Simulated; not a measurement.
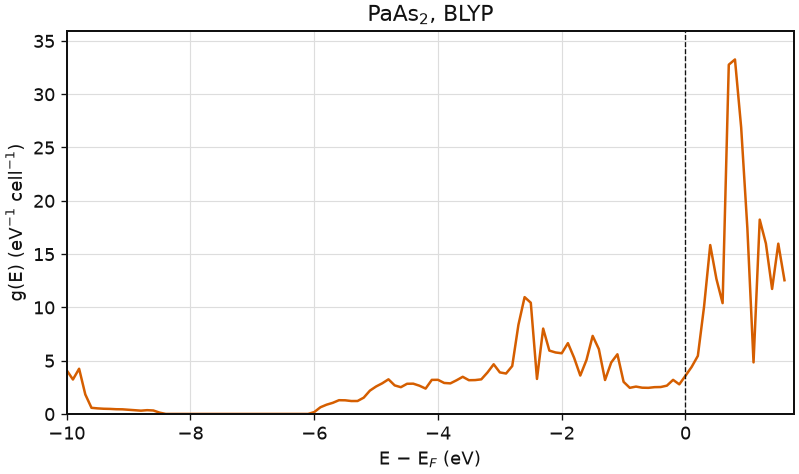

Density of states. Energies are counted from the Fermi level.

System: PaAs2, space group P4/nmm (No. 129), 6 atoms in the cell.

```cif
data_structure
_symmetry_space_group_name_H-M 'P 1'
_symmetry_Int_Tables_number 1
_cell_length_a 3.9680
_cell_length_b 3.9680
_cell_length_c 8.1270
_cell_angle_alpha 90.000
_cell_angle_beta 90.000
_cell_angle_gamma 90.000
_cell_volume 127.96
loop_
_atom_site_label
_atom_site_type_symbol
_atom_site_fract_x
_atom_site_fract_y
_atom_site_fract_z
_atom_site_occupancy
Pa1 Pa 0.50000 0.00000 0.26500 1
Pa2 Pa 0.00000 0.50000 0.73500 1
As1 As 0.50000 0.50000 0.00000 1
As2 As 0.00000 0.00000 0.00000 1
As3 As 0.50000 0.00000 0.67000 1
As4 As 0.00000 0.50000 0.33000 1
```

Computed with an electronic-structure code: BLYP with D4 dispersion, NC, no spin polarisation, no spin-orbit coupling, 7×7×4 k mesh in the self-consistent step, 1143 eV cutoff, Fermi-Dirac smearing of 0.05 eV.

What is the density of states at the Fermi level?

Answer. It is a metal. The density of states is about 3.6 per eV and cell at the Fermi level (mean within 0.1 eV) and changes fast nearby: within 0.3 eV it runs from 2.7 to 10 per eV and cell.

The density of states comes from the program's own step for it, whose mesh and broadening can differ from those of the self-consistent step. The potentials were made for another functional. Spin-orbit coupling is left out, which matters for Pa and As. The cell is at 5 GPa in this functional.

Time and hardware: the run behind this (6 atoms in its input) took 94 s of wall time on 2 threads of Arm Neoverse V1, with a peak memory of 1.7 GiB. Command: `dft run input.yaml --threads 2 --pin off --max-ram 5120MiB --backend cpu --events-out ev --progress --plain --runs-dir out`. The host was shared, so the time is rough. The program was a development build.
